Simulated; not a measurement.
# How the lattice of HgS takes up heat

Metacinnabar (HgS) in the cubic space group F4̄3m; a = 5.822 Å. The phonons behind the curve were computed with LDA by linear response on a 4 × 4 × 4 mesh of wavevectors (a plane-wave cutoff of 816 eV and 12 × 12 × 12 k-points).

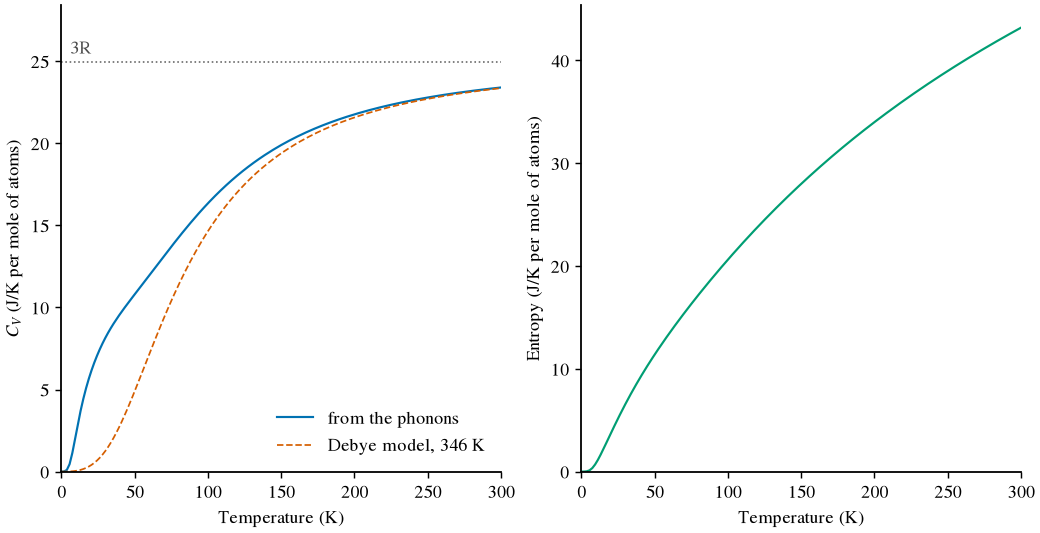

At 300 K the heat capacity is 23.4 J/K per mole of atoms, 94 % of the classical 3R = 24.9. It passes half of the classical value at 64 K. The highest phonon frequency is 295 cm⁻¹, which corresponds to 424 K: far below that temperature the stiffest modes are hardly excited. The dashed line is a Debye model with 346 K, taken from the second moment of the spectrum. It departs most near 34 K, where it is 7.0 J/K lower than the sum over the computed modes. The vibrational entropy at 300 K is 43.1 J/K per mole of atoms. The calculation is harmonic and at constant volume, so a measured heat capacity at constant pressure lies somewhat higher at high temperature.

Run time: 7.9 min on 4 threads of Arm Neoverse V2, shared host (DFPT phonons, LDA, HgS, 2 atoms, k-mesh 12×12×12, cutoff 816.3 eV, q-mesh 4×4×4).
